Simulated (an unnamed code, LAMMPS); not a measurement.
# Charge trapping in glassy 64SiO2-36Na2O (mol %) (84 atoms)

Does an extra electron or hole in glassy 64SiO2-36Na2O (mol %) (84 atoms) stay spread out, or do the atoms trap it?

Main program and level: unnamed code; Kohn-Sham DFT, PBE, PAW (set soft_2), plane waves.

**1. Starting point**

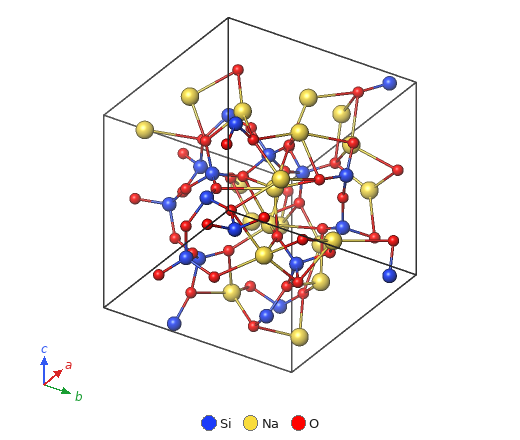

Start, viewed from a free direction; silicon blue, sodium yellow, oxygen red. Some periodic images of atoms are drawn too.

The cell holds 84 atoms: 18 Si, 20 Na and 46 O. Its edges and angles: a = 10.365 Å, b = 10.365 Å, c = 10.365 Å, α = 90.0°, β = 90.0°, γ = 90.0°. 84 atoms (18 Si, 20 Na, 46 O) placed at random at 2.46 g/cm³, melted at 4000 K for 10 ps at fixed volume with the Morse and Coulomb pair potential with partial charges (Pedone, Malavasi, Menziani, Cormack and Segre, J. Phys. Chem. B 110, 11780 (2006)). Quenched from 4000 K to 300 K at 10 K/ps and fixed volume, held 10 ps at zero pressure, then minimised at fixed cell.

What the set-up can't give: The quench rate of 10 K/ps is orders of magnitude faster than experiment, which tends to freeze in extra defects. The network of bonds at the start is that of the classical potential that made the cell, and needn't be the one that DFT or experiment would give. Only the Γ point is sampled, in a cell whose shortest periodic width is 10 Å.

**2. Single point at the start**

The forces at the start show how far the geometry lies from a minimum of this functional.

The input, input.yaml:

```yaml
crystal:
  lattice:
    - [10.36549, 0.0, 0.0]
    - [0.0, 10.36549, 0.0]
    - [0.0, 0.0, 10.36549]
  atoms:
    - { symbol: Si, position: [0.32186, 0.65299, 0.01221] }
    - { symbol: Si, position: [0.17531, 0.23239, 0.52618] }
    - { symbol: Si, position: [0.21444, 0.36318, 0.26861] }
    - { symbol: Si, position: [0.48536, 0.25566, 0.53611] }
    - { symbol: Si, position: [0.42283, 0.38436, 0.9142] }
    - { symbol: Si, position: [0.80724, 0.16247, 0.05171] }
    - { symbol: Si, position: [0.55835, 0.50811, 0.67943] }
    - { symbol: Si, position: [0.04186, 0.90959, 0.29065] }
    - { symbol: Si, position: [0.42323, 0.77766, 0.74656] }
    - { symbol: Si, position: [0.17394, 0.39926, 0.77796] }
    - { symbol: Si, position: [0.93437, 0.08222, 0.50966] }
    - { symbol: Si, position: [0.63169, 0.12994, 0.29445] }
    - { symbol: Si, position: [0.9314, 0.904, 0.99705] }
    - { symbol: Si, position: [0.39994, 0.17309, 0.11444] }
    - { symbol: Si, position: [0.65349, 0.83855, 0.36655] }
    - { symbol: Si, position: [0.0092, 0.3685, 0.03656] }
    - { symbol: Si, position: [0.90755, 0.68943, 0.45853] }
    - { symbol: Si, position: [0.56579, 0.65073, 0.15894] }
    - { symbol: Na, position: [0.91386, 0.33663, 0.31742] }
    - { symbol: Na, position: [0.7847, 0.56883, 0.88284] }
    - { symbol: Na, position: [0.39061, 0.89623, 0.23681] }
    - { symbol: Na, position: [0.21165, 0.07761, 0.8423] }
    - { symbol: Na, position: [0.75212, 0.2405, 0.71874] }
    - { symbol: Na, position: [0.42746, 0.60152, 0.41611] }
    - { symbol: Na, position: [0.19587, 0.65745, 0.56913] }
    - { symbol: Na, position: [0.32281, 0.94155, 0.48075] }
    - { symbol: Na, position: [0.07365, 0.88968, 0.68761] }
    - { symbol: Na, position: [0.10026, 0.61479, 0.23319] }
    - { symbol: Na, position: [0.69759, 0.44777, 0.41663] }
    - { symbol: Na, position: [0.64393, 0.98682, 0.61389] }
    - { symbol: Na, position: [0.78911, 0.7944, 0.71187] }
    - { symbol: Na, position: [0.85047, 0.65686, 0.13711] }
    - { symbol: Na, position: [0.64677, 0.8369, 0.95922] }
    - { symbol: Na, position: [0.67328, 0.40663, 0.06681] }
    - { symbol: Na, position: [0.91207, 0.43777, 0.59478] }
    - { symbol: Na, position: [0.05606, 0.686, 0.83945] }
    - { symbol: Na, position: [0.20798, 0.90382, 0.04561] }
    - { symbol: Na, position: [0.54883, 0.09493, 0.85031] }
    - { symbol: O, position: [0.98704, 0.88764, 0.14553] }
    - { symbol: O, position: [0.51566, 0.82281, 0.42526] }
    - { symbol: O, position: [0.52497, 0.43631, 0.81418] }
    - { symbol: O, position: [0.37164, 0.73758, 0.89176] }
    - { symbol: O, position: [0.32853, 0.07458, 0.02893] }
    - { symbol: O, position: [0.17795, 0.67908, 0.0413] }
    - { symbol: O, position: [0.35834, 0.5032, 0.99093] }
    - { symbol: O, position: [0.67552, 0.99422, 0.35484] }
    - { symbol: O, position: [0.94947, 0.22429, 0.06178] }
    - { symbol: O, position: [0.13785, 0.32998, 0.64235] }
    - { symbol: O, position: [0.18932, 0.93627, 0.29257] }
    - { symbol: O, position: [0.1139, 0.38862, 0.15069] }
    - { symbol: O, position: [0.58188, 0.53807, 0.25574] }
    - { symbol: O, position: [0.96251, 0.6904, 0.59908] }
    - { symbol: O, position: [0.64469, 0.77704, 0.22064] }
    - { symbol: O, position: [0.41704, 0.69837, 0.13423] }
    - { symbol: O, position: [0.33208, 0.21687, 0.52217] }
    - { symbol: O, position: [0.86723, 0.99052, 0.60733] }
    - { symbol: O, position: [0.3038, 0.32525, 0.82927] }
    - { symbol: O, position: [0.46665, 0.27903, 0.01657] }
    - { symbol: O, position: [0.04026, 0.95348, 0.90508] }
    - { symbol: O, position: [0.13819, 0.28769, 0.38672] }
    - { symbol: O, position: [0.06924, 0.37697, 0.89238] }
    - { symbol: O, position: [0.89982, 0.5513, 0.39457] }
    - { symbol: O, position: [0.48187, 0.64294, 0.68013] }
    - { symbol: O, position: [0.89537, 0.46463, 0.05642] }
    - { symbol: O, position: [0.56988, 0.22058, 0.40487] }
    - { symbol: O, position: [0.62344, 0.62031, 0.02407] }
    - { symbol: O, position: [0.54395, 0.87098, 0.76758] }
    - { symbol: O, position: [0.76773, 0.76401, 0.43932] }
    - { symbol: O, position: [0.54731, 0.17883, 0.64861] }
    - { symbol: O, position: [0.96043, 0.01803, 0.36827] }
    - { symbol: O, position: [0.31684, 0.26156, 0.21078] }
    - { symbol: O, position: [0.09186, 0.10546, 0.55519] }
    - { symbol: O, position: [0.73754, 0.18854, 0.19572] }
    - { symbol: O, position: [0.00763, 0.77479, 0.36726] }
    - { symbol: O, position: [0.50989, 0.09942, 0.19828] }
    - { symbol: O, position: [0.86914, 0.77828, 0.94022] }
    - { symbol: O, position: [0.30669, 0.83734, 0.66939] }
    - { symbol: O, position: [0.7344, 0.22746, 0.93894] }
    - { symbol: O, position: [0.86923, 0.21935, 0.505] }
    - { symbol: O, position: [0.26186, 0.49125, 0.32873] }
    - { symbol: O, position: [0.20021, 0.54261, 0.75414] }
    - { symbol: O, position: [0.50001, 0.40984, 0.56634] }
    - { symbol: O, position: [0.816, 0.01082, 0.02298] }
    - { symbol: O, position: [0.70687, 0.51868, 0.65953] }
kpoints:
  mp_grid: { grid: [1, 1, 1] }
hamiltonian:
  xc: pbe
scf:
  occupations: { method: gaussian, width: 0.025 }
output:
  forces: true
```

Run with:

```
> dft run input.yaml --threads 4 --pin off --max-ram 8192MiB --backend cpu --events-out ev --progress --plain --runs-dir out
```

Numbers of over 12 decimals in the logs are rounded to 6 here.

Log:

```text
Engine: dft, x86_64-unknown-linux-gnu
Pseudopotentials: kind: paw
Pseudopotential: Si, paw, valence charge 4, recommended cutoff 420 eV (normal), Si.paw
Pseudopotential: Na, paw, valence charge 9, recommended cutoff 420 eV (normal), Na.paw
Pseudopotential: O, paw, valence charge 6, recommended cutoff 420 eV (normal), O.paw
Functional definition: PBE
  parameter kappa = 0.804
  parameter beta = 0.066725
  exchange = pbe_x(kappa = kappa, mu = beta*pi^2/3)
  correlation = pbe_c(beta = beta)
Crystal: 84 atoms, lattice volume = 1113.703 Å³
Basis set: ecut = 420 eV, 21879 PW (Γ), exchange–correlation on 144×144×144 points (8 copies of the dense FFT grid, shifted against one another)
Bands: 348, of which v1, the nominal top of the filled ones, is band 264 counted from 1 (263 counted from 0)
Symmetry: 1 space group operations
Space group: P1 (ITA 1), of the structure as read, at distance tolerance 1.0e-4 Å
k-points: 1
Non-local potential: Si, projectors of the file, l = 0: 2, l = 1: 2, l = 2: 2
Non-local potential: Na, projectors of the file, l = 0: 3, l = 1: 2, l = 2: 1
Non-local potential: O, projectors of the file, l = 0: 2, l = 1: 2, l = 2: 1
PAW form: soft (Blöchl's): semilocal exchange-correlation on the pseudo side does not see the compensation charge
PAW one-centre angular grid: Si, 110 points (default); XC on 64 Gauss nodes
PAW one-centre angular grid: Na, 110 points (default); XC on 64 Gauss nodes
PAW one-centre angular grid: O, 110 points (default); XC on 64 Gauss nodes
Initial density: superposition of atomic densities (neutral atoms: chi_scale 0, normalization atom), corrected by the library's trained network
Initial wavefunctions: pseudopotential atomic-orbital guess
Functional: x = pbe(κ = 0.804, μ = 0.219515), c = pbe(β = 0.066725)
SCF iter   1: F=—  HF=-67357.394267 eV  |F-HF|=—  |Δ(HF+E_count)|=         —  Δρ=1.85e-3  dr2=4.99e-2  ethr=1.77e-3  ⟨swp⟩=5.0  Hψ=1326  notcnv=0  defer=73
preconditioner: auto → Resta (q_TF=auto, 2.409 Å⁻¹)  ε∞=2.6  [insulator: Δε(μ)=3.264 eV  Ē_g=19.258 eV  σ=0.025 eV  W_gap=1.00  n_scr=250 (ndim 8)  ℏωp=24.6 eV  f_vac=0.141  D(μ)=0.00/eV (n_scr^D=0)  ε∞_Penn≈2.6]
SCF iter   2: F=—  HF=-67357.392200 eV  |F-HF|=—  |Δ(HF+E_count)|=   2.07e-3  Δρ=1.02e-3  dr2=1.17e-2  ethr=9.44e-6  ⟨swp⟩=2.0  Hψ=600  notcnv=0  defer=79
SCF iter   3: F=—  HF=-67357.394242 eV  |F-HF|=—  |Δ(HF+E_count)|=   2.04e-3  Δρ=4.12e-4  dr2=3.08e-3  ethr=2.22e-6  ⟨swp⟩=2.0  Hψ=420  notcnv=0  defer=37
automatic band count: iteration 3 solves 306 bands in place of 348: the levels show a gap, and the empty bands left out lie too high to hold charge; the band table lists the bands solved (type scf.n_extra_bands for more)
SCF iter   4: F=—  HF=-67357.394817 eV  |F-HF|=—  |Δ(HF+E_count)|=   5.75e-4  Δρ=1.37e-4  dr2=2.42e-4  ethr=5.84e-7  ⟨swp⟩=2.0  Hψ=413  notcnv=0  defer=37
SCF iter   5: F=—  HF=-67357.394845 eV  |F-HF|=—  |Δ(HF+E_count)|=   2.74e-5  Δρ=8.77e-5  dr2=7.31e-5  ethr=4.58e-8  ⟨swp⟩=2.0  Hψ=477  notcnv=0  defer=37
SCF iter   6: F=—  HF=-67357.396103 eV  |F-HF|=—  |Δ(HF+E_count)|=   1.26e-3  Δρ=2.82e-5  dr2=8.15e-6  ethr=1.38e-8  ⟨swp⟩=2.0  Hψ=525  notcnv=0  defer=37
SCF iter   7: F=—  HF=-67357.396107 eV  |F-HF|=—  |Δ(HF+E_count)|=   3.79e-6  Δρ=8.46e-6  dr2=7.83e-7  ethr=1.54e-9  ⟨swp⟩=2.0  Hψ=426  notcnv=0  defer=37
SCF iter   8: F=—  HF=-67357.396108 eV  |F-HF|=—  |Δ(HF+E_count)|=   9.72e-7  Δρ=4.54e-6  dr2=1.95e-7  ethr=1.48e-10  ⟨swp⟩=2.0  Hψ=429  notcnv=0  defer=37
SCF iter   9: F=-67357.396108 eV  HF=-67357.396108 eV  |F-HF|=5.91e-9  |Δ(HF+E_count)|=   9.39e-8  Δρ=1.63e-6  dr2=2.62e-8  ethr=1.89e-11  ⟨swp⟩=4.0  Hψ=984  notcnv=0
SCF 1 converged in 9 iterations: F = -67357.396108 eV  dr2 = 2.62e-8
  greatest PAW one-centre occupation: 0.999 electrons in one spin orbital (limit 2), on the Na atom at site 36 (counted from 0), in its partial waves of l = 0
SCF converged after 9 iterations
Free energy (F): -67357.396108 eV
Harris-Foulkes:  -67357.396108 eV  (|F-HF|=5.91e-9)
Internal energy: -67357.396108 eV  (E = F + TS)
E sigma→0 (E₀):  -67357.396108 eV
Fermi energy:    5.379594 eV
--- Per-component energies (eV) ---
  E_band       = -5296.454593
  E_kinetic    = 11472.118383
  E_local      = -46618.537368  (includes V_loc(G=0)·N_el)
  E_nonlocal   = 4961.567830
  E_hartree    = 16839.391688
  E_xc         = -5232.585161
  E_vxc        = -6260.387761  (∫ρ·V_xc dr)
  E_paw        = -21806.453372  (= ΣΔE_a)
  E_vpaw       = -2530.114812  (= ΣTr[D̂ρ^β])
  E_aug_tail   = 0.117145  (compensation charges beyond the density's cutoff)
  E_ewald      = -26973.015254
  E_smearing   = -0.000000  (= −TS)
  E_closure    = -0.000000  (closes the sum)
  Σ components = -67357.396108   (vs F -67357.396108, Δ=0.00e0)
--- Forces (eV/Å), atoms counted from 1 ---
  atom   1  Si     1.55783462    -0.89880939    -0.18972247
  atom   2  Si     0.49387158     0.71753387    -0.32419115
  atom   3  Si     0.58259028    -0.67372902    -0.03981043
  atom   4  Si    -0.34068805    -0.03723150     0.25932662
  atom   5  Si    -2.84670839     1.48824378    -0.04797731
  atom   6  Si     0.58196180    -0.05349192     0.05439885
  atom   7  Si    -1.22176509    -0.49348156     0.37346739
  atom   8  Si    -0.98819043     0.33363726     0.87530403
  atom   9  Si     0.59960857    -0.81040575     1.17407370
  atom  10  Si     1.30401480    -0.13163639     0.82132760
  atom  11  Si     0.72499338     0.19157960    -0.75331281
  atom  12  Si    -0.85003423    -0.83358162    -0.49439820
  atom  13  Si     0.30798467     1.40695517     0.86881373
  atom  14  Si    -0.51861779     1.42988012     0.33954335
[...]
atom  83  O     -0.87656584    -1.18742984    -0.02037961
  atom  84  O      2.33933694    -0.02758812     0.05743511
  max |Σ_I F_I| component: 1.01e-4 eV/Å
```

It took 2.8 s on 4 threads of AMD EPYC 9R45, shared host; peak memory 1.4 GiB; 10 s of CPU time.

Reading the cycles: dr2 is the Hartree energy of the density residual (eV), the measure of convergence; HF is the Harris–Foulkes estimate of the energy, which meets the free energy F at convergence.

The r.m.s. force at the start is 0.91 eV/Å.

**3. Relaxation**

The atoms are relaxed in the fixed cell, aiming at the force tolerance of the input.

The input, input.yaml:

```yaml
crystal:
  lattice:
    - [10.36549, 0.0, 0.0]
    - [0.0, 10.36549, 0.0]
    - [0.0, 0.0, 10.36549]
  atoms:
    [... the 84 atom lines of step 2 ...]
kpoints:
  mp_grid: { grid: [1, 1, 1] }
hamiltonian:
  xc: pbe
scf:
  occupations: { method: gaussian, width: 0.025 }
output:
  forces: true
relax:
  f_tol: 0.05
  max_steps: 120
```

Log:

```text
[...]
Crystal: 84 atoms, lattice volume = 1113.703 Å³
Basis set: ecut = 420 eV, 21879 PW (Γ), exchange–correlation on 144×144×144 points (8 copies of the dense FFT grid, shifted against one another)
Bands: 348, of which v1, the nominal top of the filled ones, is band 264 counted from 1 (263 counted from 0)
Symmetry: 1 space group operations
[...]
k-points: 1
[...]
SCF iter   1: F=—  HF=-67357.394268 eV  |F-HF|=—  |Δ(HF+E_count)|=         —  Δρ=1.85e-3  dr2=4.99e-2  ethr=1.77e-3  ⟨swp⟩=5.0  Hψ=1326  notcnv=0  defer=73
[...]
SCF iter   5: F=—  HF=-67357.396096 eV  |F-HF|=—  |Δ(HF+E_count)|=   6.05e-5  Δρ=8.82e-5  dr2=7.40e-5  ethr=4.60e-8  ⟨swp⟩=2.0  Hψ=477  notcnv=0  defer=79
SCF iter   6: F=-67357.396104 eV  HF=-67357.396103 eV  |F-HF|=1.04e-6  |Δ(HF+E_count)|=   6.99e-6  Δρ=2.78e-5  dr2=8.15e-6  ethr=1.18e-8  ⟨swp⟩=4.0  Hψ=941  notcnv=0
SCF 1 converged in 6 iterations: F = -67357.396104 eV  dr2 = 8.15e-6
[...]
relax step   1: F+E_penalty+E_count = -67357.39610442 eV  Δ(F+E_penalty+E_count) = +0.000e0 eV  max|allowed force component| = 2.847e0 eV/Å  Δτ_max = 0.0000 Å  (6 SCF iters, dr2 threshold 6.25e-5 eV, accepted)
[...]
relax step   2: F+E_penalty+E_count = -67360.04340742 eV  Δ(F+E_penalty+E_count) = -2.647e0 eV  max|allowed force component| = 1.851e0 eV/Å  Δτ_max = 0.1838 Å  (6 SCF iters, dr2 threshold 1.00e-4 eV, accepted)
[...]
relax step   3: F+E_penalty+E_count = -67361.29970525 eV  Δ(F+E_penalty+E_count) = -1.256e0 eV  max|allowed force component| = 7.727e-1 eV/Å  Δτ_max = 0.1954 Å  (6 SCF iters, dr2 threshold 1.00e-4 eV, accepted)
relax step   4: F+E_penalty+E_count = -67361.58571660 eV  Δ(F+E_penalty+E_count) = -2.860e-1 eV  max|allowed force component| = 4.497e-1 eV/Å  Δτ_max = 0.1945 Å  (6 SCF iters, dr2 threshold 1.00e-4 eV, accepted)
relax step   5: F+E_penalty+E_count = -67361.74077156 eV  Δ(F+E_penalty+E_count) = -1.551e-1 eV  max|allowed force component| = 4.403e-1 eV/Å  Δτ_max = 0.1989 Å  (6 SCF iters, dr2 threshold 3.52e-5 eV, accepted)
relax step   6: F+E_penalty+E_count = -67361.83399357 eV  Δ(F+E_penalty+E_count) = -9.322e-2 eV  max|allowed force component| = 3.847e-1 eV/Å  Δτ_max = 0.2000 Å  (6 SCF iters, dr2 threshold 6.56e-5 eV, accepted)
relax step   7: F+E_penalty+E_count = -67361.91797489 eV  Δ(F+E_penalty+E_count) = -8.398e-2 eV  max|allowed force component| = 2.820e-1 eV/Å  Δτ_max = 0.2000 Å  (6 SCF iters, dr2 threshold 1.00e-4 eV, accepted)
relax step   8: F+E_penalty+E_count = -67361.99516202 eV  Δ(F+E_penalty+E_count) = -7.719e-2 eV  max|allowed force component| = 1.142e-1 eV/Å  Δτ_max = 0.1950 Å  (6 SCF iters, dr2 threshold 4.27e-5 eV, accepted)
relax step   9: F+E_penalty+E_count = -67362.07407755 eV  Δ(F+E_penalty+E_count) = -7.892e-2 eV  max|allowed force component| = 1.167e-1 eV/Å  Δτ_max = 0.2000 Å  (10 SCF iters, accepted)
relax step  10: F+E_penalty+E_count = -67362.13544841 eV  Δ(F+E_penalty+E_count) = -6.137e-2 eV  max|allowed force component| = 1.481e-1 eV/Å  Δτ_max = 0.1909 Å  (9 SCF iters, accepted)
relax step  11: F+E_penalty+E_count = -67362.22668265 eV  Δ(F+E_penalty+E_count) = -9.123e-2 eV  max|allowed force component| = 1.810e-1 eV/Å  Δτ_max = 0.1950 Å  (7 SCF iters, dr2 threshold 2.19e-5 eV, accepted)
relax step  12: F+E_penalty+E_count = -67362.32071252 eV  Δ(F+E_penalty+E_count) = -9.403e-2 eV  max|allowed force component| = 8.736e-2 eV/Å  Δτ_max = 0.2000 Å  (7 SCF iters, dr2 threshold 3.28e-5 eV, accepted)
relax step  13: F+E_penalty+E_count = -67362.35372954 eV  Δ(F+E_penalty+E_count) = -3.302e-2 eV  max|allowed force component| = 8.277e-2 eV/Å  Δτ_max = 0.2000 Å  (9 SCF iters, accepted)
relax step  14: F+E_penalty+E_count = -67362.35876887 eV  Δ(F+E_penalty+E_count) = -5.039e-3 eV  max|allowed force component| = 1.133e-1 eV/Å  Δτ_max = 0.1951 Å  (9 SCF iters, accepted)
relax step  15: F+E_penalty+E_count = -67362.37221620 eV  Δ(F+E_penalty+E_count) = -1.345e-2 eV  max|allowed force component| = 3.445e-2 eV/Å  Δτ_max = 0.1083 Å  (6 SCF iters, dr2 threshold 1.15e-5 eV, accepted)
[...]
relax step  16: F+E_penalty+E_count = -67362.37221763 eV  Δ(F+E_penalty+E_count) = -1.426e-6 eV  max|allowed force component| = 3.443e-2 eV/Å  Δτ_max = 0.0000 Å  (4 SCF iters, accepted)
SCF converged after 4 iterations
Free energy (F): -67362.372218 eV
[...]
Internal energy: -67362.372218 eV  (E = F + TS)
E sigma→0 (E₀):  -67362.372218 eV
Fermi energy:    5.324165 eV
[...]
Σ components = -67362.372218   (vs F -67362.372218, Δ=0.00e0)
--- Forces (eV/Å), atoms counted from 1 ---
  atom   1  Si     0.02185291    -0.00195723    -0.00262604
  atom   2  Si     0.00688598     0.00878593     0.00752563
  atom   3  Si    -0.00145545     0.00872694    -0.00684054
  atom   4  Si    -0.00446811    -0.00509546    -0.00023169
[...]
atom  84  O     -0.01562861    -0.01064469     0.00278237
  max |Σ_I F_I| component: 1.40e-4 eV/Å
--- Relaxed structure (16 steps of the walk, 16 accepted, 0 SCFs on fresh bases) ---
  F+E_penalty+E_count = -67362.37221763 eV   max|allowed force component| = 3.443e-2 eV/Å
  atoms:
    - { symbol: Si, position: [0.336143, 0.658435, 0.011409] }
    - { symbol: Si, position: [0.187111, 0.231719, 0.527831] }
    - { symbol: Si, position: [0.225623, 0.367133, 0.273656] }
    - { symbol: Si, position: [0.498360, 0.244227, 0.541137] }
[...]
- { symbol: O, position: [0.713823, 0.527055, 0.662745] }
```

Run time: 38 s. Hardware: 4 threads; peak memory 1.4 GiB.

The relaxation converged after 16 steps, 4.98 eV below its start, with a largest force component of 0.034 eV/Å.

[end of part 1 of 4]

[Logs are printed without paths, hosts, clocks, repeated set-up lines and the standing remarks that a program may print on its own settings, such as how far it seeks lower states.]

[Hosts, paths, dates, database ids (printed as entryN), source tags and the programs' standing remarks are cut or masked in the printed files.]
